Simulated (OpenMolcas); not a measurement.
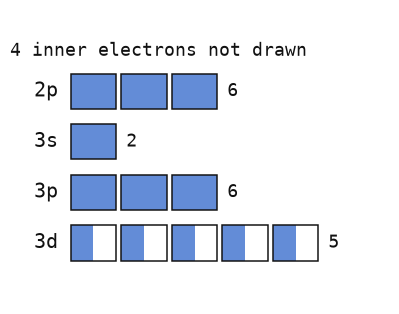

The outer shells of the leading configuration of the lowest level: a box for each of the 2l + 1 orbitals, shaded by the share of the shell that is filled, with the electron count at the right.

## Multiconfigurational calculation for Fe³⁺ (part 1 of 2)

Fe³⁺, among 6 point charges of −0.8 e at 2.07 Å, octahedron (Oh), whose field is part of the energies. Computed at this level: state-averaged CASSCF, active space 5 electrons in the shell 3d, basis ANO-RCC-VTZP, DKH2 scalar Hamiltonian, spin-orbit coupling by RASSI with atomic mean-field integrals (OpenMolcas).

### The input
```
&GATEWAY
Coord
1

Fe 0.0 0.0 0.0
Basis=ANO-RCC-VTZP
Group=XYZ
NoMove
AngMom=0.0 0.0 0.0
AMFI
XField
3 Angstrom 0
2.070000 0.000000 0.000000 -0.800000
0.000000 2.070000 0.000000 -0.800000
0.000000 0.000000 2.070000 -0.800000
&SEWARD
&RASSCF
FileOrb=start.orb
Symmetry=1
Spin=6
nActEl=5 0 0
Inactive=3 6
Ras2=5 0
CIRoot=1 1 1
SDav=1
CIMx=300
Iter=120 100
PrWF=0.3
OrbListing=Nothing
MaxOrb=0
>>> COPY $Project.JobIph JOB001
&RASSCF
FileOrb=start.orb
Symmetry=1
Spin=4
nActEl=5 0 0
Inactive=3 6
Ras2=5 0
CIRoot=24 24 1
SDav=24
CIMx=300
Iter=120 100
PrWF=0.3
OrbListing=Nothing
MaxOrb=0
>>> COPY $Project.JobIph JOB002
&RASSCF
FileOrb=start.orb
Symmetry=1
Spin=2
nActEl=5 0 0
Inactive=3 6
Ras2=5 0
CIRoot=75 75 1
SDav=75
CIMx=300
Iter=120 100
PrWF=0.3
OrbListing=Nothing
MaxOrb=0
>>> COPY $Project.JobIph JOB003
&RASSI
NrOfJobIphs=3 1 24 75
1
1 2 3 4 5 6 7 8 9 10 11 12 13 14 15 16 17 18 19 20 21 22 23 24
1 2 3 4 5 6 7 8 9 10 11 12 13 14 15 16 17 18 19 20 21 22 23 24 25 26 27
28 29 30 31 32 33 34 35 36 37 38 39 40 41 42 43 44 45 46 47 48 49 50 51
52 53 54 55 56 57 58 59 60 61 62 63 64 65 66 67 68 69 70 71 72 73 74 75
IphNames
JOB001
JOB002
JOB003
EJob
SpinOrbit
DIPRint=1.0
SOCoupling=1000.0
Subsets=2
Property=9
'ANGMOM' 1 'ANGMOM' 2 'ANGMOM' 3 'MLTPL  1' 1 'MLTPL  1' 2 'MLTPL  1' 3
'AMFI' 1 'AMFI' 2 'AMFI' 3
SOProperty=3
'ANGMOM' 1 'ANGMOM' 2 'ANGMOM' 3
```

The file start.orb holds starting orbitals from an earlier step. A driver script formed the levels outside the program, from RASSI's spin-orbit matrix and the active-space energies, averaged over the components of each term or state.

Hardware: 1 CPU thread, shared host.

Command:
```bash
OMP_NUM_THREADS=1 MOLCAS_MEM=1689 MOLCAS_PROJECT=a pymolcas a.inp > a.log  # once for each step of the input, in one work folder
```

### The program's output (extracts)
```
--- SEWARD ---
Basis set label: FE.ANO-RCC...6S5P3D2F1G.

      Electronic valence basis set:
      ------------------
      Associated Effective Charge  26.000000 au
      Associated Actual Charge     26.000000 au
      Nuclear Model: Point charge

      Shell  nPrim  nBasis  Cartesian Spherical Contaminant
         s      21       6        X
         p      15       5        X
         d      10       3                 X
         f       6       2                 X
         g       4       1                 X
                  Relativistic Douglas-Kroll-Hess integrals:
                    - DKH order of Hamiltonian: 2
                    - DKH order of Properties : 0
                  Atomic mean-field integrals
--- RASSCF ---
Wave function specifications:
      -----------------------------

      Number of closed shell electrons          18
      Number of electrons in active shells       5
      Max number of holes in RAS1 space          0
      Max nr of electrons in RAS3 space          0
      Number of inactive orbitals                9
      Number of active orbitals                  5
      Number of secondary orbitals              45
      Spin quantum number                      2.5
      State symmetry                             1
Orbital specifications:
      -----------------------

      Symmetry species                           1   2
                                                ag  au
      Frozen orbitals                            0   0
      Inactive orbitals                          3   6
      Active orbitals                            5   0
      RAS1 orbitals                              0   0
      RAS2 orbitals                              5   0
      RAS3 orbitals                              0   0
      Secondary orbitals                        22  23
      Deleted orbitals                           0   0
      Number of basis functions                 30  29
      Number of CSFs                             1
      Number of root(s) required                 1
      Iter CI   SX   CI       RASSCF       Energy    max ROT     max BLB   max BLB  Level Ln srch  Step   QN
          iter iter root      energy       change     param      element    value   shift minimum  type update
 Nr of preliminary CI iterations:   1
      Total energies have been shifted. Add                -1000.00 au
        1   1    8    1  -272.87214764    0.00E+00  -1.87E-01*   4  10 2 -3.81E-01*  0.00   0.00    SX    NO
        2   1   10    1  -273.12490569   -2.53E-01* -4.59E-02    5  11 2  2.79E-01*  0.07   0.00    SX    NO
        3   1   10    1  -273.15410392   -2.92E-02* -3.61E-02    4  10 2 -1.17E-01*  0.00   0.00    SX    NO
        4   1   10    1  -273.16209299   -7.99E-03*  2.38E-02    5  11 2  7.66E-02*  0.00   0.00    SX    NO
        5   1    9    1  -273.16477334   -2.68E-03*  9.43E-03    4  10 2 -4.64E-02*  0.00   0.61    QN   YES
        6   1    8    1  -273.16662668   -1.85E-03* -5.15E-04    5  11 2 -2.16E-03*  0.00   1.06    QN   YES
        7   1    6    1  -273.16663206   -5.38E-06* -1.55E-05    5  11 2  7.74E-05   0.00   0.99    QN   YES
        8   1    5    1  -273.16663206   -3.02E-09   4.74E-06    5  18 1 -7.76E-06   0.00   0.95    QN   YES
      Convergence after  8 iterations
        9   1    5    1  -273.16663206   -1.57E-10   4.74E-06    4  10 2 -1.30E-06   0.00   0.95    QN   YES
      Natural orbitals and occupation numbers for root  1
      sym 1:   1.000000   1.000000   1.000000   1.000000   1.000000
::    RASSCF root number  1 Total energy:  -1273.16663206
--- RASSCF ---
Wave function specifications:
      -----------------------------

      Number of closed shell electrons          18
      Number of electrons in active shells       5
      Max number of holes in RAS1 space          0
      Max nr of electrons in RAS3 space          0
      Number of inactive orbitals                9
      Number of active orbitals                  5
      Number of secondary orbitals              45
      Spin quantum number                      1.5
      State symmetry                             1
Orbital specifications:
      -----------------------

      Symmetry species                           1   2
                                                ag  au
      Frozen orbitals                            0   0
      Inactive orbitals                          3   6
      Active orbitals                            5   0
      RAS1 orbitals                              0   0
      RAS2 orbitals                              5   0
      RAS3 orbitals                              0   0
      Secondary orbitals                        22  23
      Deleted orbitals                           0   0
      Number of basis functions                 30  29
      Number of CSFs                            24
      Number of root(s) required                24
      Iter CI   SX   CI       RASSCF       Energy    max ROT     max BLB   max BLB  Level Ln srch  Step   QN
          iter iter root      energy       change     param      element    value   shift minimum  type update
 Nr of preliminary CI iterations:   1
      Total energies have been shifted. Add                -1000.00 au
        1   1    6    0  -272.95047325    0.00E+00  -1.54E-02    5  13 1 -2.21E-02*  0.00   0.00    SX    NO
        2   1    9    0  -272.95149111   -1.02E-03*  6.74E-03    6  10 2 -2.30E-02*  0.00   0.00    SX    NO
        3   1    9    0  -272.95169186   -2.01E-04* -4.40E-03    6  10 2  1.16E-02*  0.00   0.00    SX    NO
        4   1    9    0  -272.95176719   -7.53E-05*  2.71E-03    6  10 2 -7.97E-03*  0.00   0.00    SX    NO
        5   1    8    0  -272.95179836   -3.12E-05*  1.05E-03    6  10 2  5.05E-03*  0.00   0.61    QN   YES
        6   1    5    0  -272.95182004   -2.17E-05*  5.28E-06    6  10 2  1.24E-05   0.00   1.00    QN   YES
        7   1    4    0  -272.95182004   -3.00E-10  -3.64E-07    6  10 2 -6.22E-07   0.00   1.00    QN   YES
      Convergence after  7 iterations
        8   1    4    0  -272.95182004   -2.27E-13  -3.64E-07    6  10 2 -2.22E-07   0.00   1.00    QN   YES
      Natural orbitals and occupation numbers for root  1
      sym 1:   1.290962   1.017476   0.977157   1.006999   0.707406
      Natural orbitals and occupation numbers for root  2
      sym 1:   1.005205   1.252238   0.744044   0.938541   1.059972
      Natural orbitals and occupation numbers for root  3
      sym 1:   1.008884   0.955673   0.727556   1.268143   1.039744
::    RASSCF root number  1 Total energy:  -1272.99770248
::    RASSCF root number  2 Total energy:  -1272.99770248
::    RASSCF root number  3 Total energy:  -1272.99770248
::    RASSCF root number  4 Total energy:  -1272.99729072
::    RASSCF root number  5 Total energy:  -1272.99729072
::    RASSCF root number  6 Total energy:  -1272.99729072
::    RASSCF root number  7 Total energy:  -1272.99700257
::    RASSCF root number  8 Total energy:  -1272.99700257
::    RASSCF root number  9 Total energy:  -1272.99680408
::    RASSCF root number 10 Total energy:  -1272.97010381
::    RASSCF root number 11 Total energy:  -1272.97010381
::    RASSCF root number 12 Total energy:  -1272.97010381
::    RASSCF root number 13 Total energy:  -1272.95620911
::    RASSCF root number 14 Total energy:  -1272.95620911
::    RASSCF root number 15 Total energy:  -1272.95620911
::    RASSCF root number 16 Total energy:  -1272.95562975
::    RASSCF root number 17 Total energy:  -1272.95562975
::    RASSCF root number 18 Total energy:  -1272.88305788
::    RASSCF root number 19 Total energy:  -1272.88305788
::    RASSCF root number 20 Total energy:  -1272.88305788
::    RASSCF root number 21 Total energy:  -1272.88223132
::    RASSCF root number 22 Total energy:  -1272.88223132
::    RASSCF root number 23 Total energy:  -1272.88223132
::    RASSCF root number 24 Total energy:  -1272.88182630
--- RASSCF ---
Wave function specifications:
      -----------------------------

      Number of closed shell electrons          18
      Number of electrons in active shells       5
      Max number of holes in RAS1 space          0
      Max nr of electrons in RAS3 space          0
      Number of inactive orbitals                9
      Number of active orbitals                  5
      Number of secondary orbitals              45
      Spin quantum number                      0.5
      State symmetry                             1
Orbital specifications:
      -----------------------

      Symmetry species                           1   2
                                                ag  au
      Frozen orbitals                            0   0
      Inactive orbitals                          3   6
      Active orbitals                            5   0
      RAS1 orbitals                              0   0
      RAS2 orbitals                              5   0
      RAS3 orbitals                              0   0
      Secondary orbitals                        22  23
      Deleted orbitals                           0   0
      Number of basis functions                 30  29
      Number of CSFs                            75
      Number of root(s) required                75
      Iter CI   SX   CI       RASSCF       Energy    max ROT     max BLB   max BLB  Level Ln srch  Step   QN
          iter iter root      energy       change     param      element    value   shift minimum  type update
 Nr of preliminary CI iterations:   1
      Total energies have been shifted. Add                -1000.00 au
        1   1    7    0  -272.82373916    0.00E+00   8.39E-03    6  14 1 -1.31E-02*  0.00   0.00    SX    NO
        2   1    9    0  -272.82410453   -3.65E-04* -3.39E-03    6  10 2 -1.38E-02*  0.00   0.00    SX    NO
        3   1    9    0  -272.82417493   -7.04E-05*  2.26E-03    6  10 2  7.02E-03*  0.00   0.00    SX    NO
        4   1    8    0  -272.82420207   -2.71E-05* -1.41E-03    6  10 2 -4.85E-03*  0.00   0.00    SX    NO
        5   1    8    0  -272.82421344   -1.14E-05* -5.52E-04    6  10 2  3.10E-03*  0.00   0.61    QN   YES
        6   1    4    0  -272.82422160   -8.16E-06* -1.79E-06    6  14 1 -4.27E-06   0.00   1.00    QN   YES
        7   1    2    0  -272.82422160   -5.28E-11   9.99E-08    6  10 2 -5.06E-07   0.00   1.03    QN   YES
      Convergence after  7 iterations
        8   1    2    0  -272.82422160   -9.09E-13   9.99E-08    6  10 2 -1.99E-07   0.00   1.03    QN   YES
      Natural orbitals and occupation numbers for root  1
      sym 1:   0.821488   1.172715   0.829815   1.013178   1.162804
      Natural orbitals and occupation numbers for root  2
      sym 1:   1.174750   1.006053   0.823143   1.170703   0.825351
      Natural orbitals and occupation numbers for root  3
      sym 1:   1.170371   1.158497   0.832510   1.017927   0.820694
::    RASSCF root number  1 Total energy:  -1272.92594197
::    RASSCF root number  2 Total energy:  -1272.92594197
::    RASSCF root number  3 Total energy:  -1272.92594197
::    RASSCF root number  4 Total energy:  -1272.92577713
::    RASSCF root number  5 Total energy:  -1272.92553706
::    RASSCF root number  6 Total energy:  -1272.92553706
::    RASSCF root number  7 Total energy:  -1272.92553706
::    RASSCF root number  8 Total energy:  -1272.92549841
::    RASSCF root number  9 Total energy:  -1272.92549841
::    RASSCF root number 10 Total energy:  -1272.92549841
::    RASSCF root number 11 Total energy:  -1272.92543352
::    RASSCF root number 12 Total energy:  -1272.92543352
::    RASSCF root number 13 Total energy:  -1272.92503552
::    RASSCF root number 14 Total energy:  -1272.89526057
::    RASSCF root number 15 Total energy:  -1272.89526057
::    RASSCF root number 16 Total energy:  -1272.89526057
::    RASSCF root number 17 Total energy:  -1272.89288607
::    RASSCF root number 18 Total energy:  -1272.89288607
::    RASSCF root number 19 Total energy:  -1272.88755935
::    RASSCF root number 20 Total energy:  -1272.88755935
::    RASSCF root number 21 Total energy:  -1272.88755935
::    RASSCF root number 22 Total energy:  -1272.88733951
::    RASSCF root number 23 Total energy:  -1272.88546427
::    RASSCF root number 24 Total energy:  -1272.88546427
::    RASSCF root number 25 Total energy:  -1272.88546427
::    RASSCF root number 26 Total energy:  -1272.87047110
::    RASSCF root number 27 Total energy:  -1272.87047110
::    RASSCF root number 28 Total energy:  -1272.87047110
::    RASSCF root number 29 Total energy:  -1272.87011116
::    RASSCF root number 30 Total energy:  -1272.87011116
```

(Continued in part 2.) Outcome of the run: converged.

Cost: the OpenMolcas run behind this took 21 s (wall time) on one thread (processor not recorded).
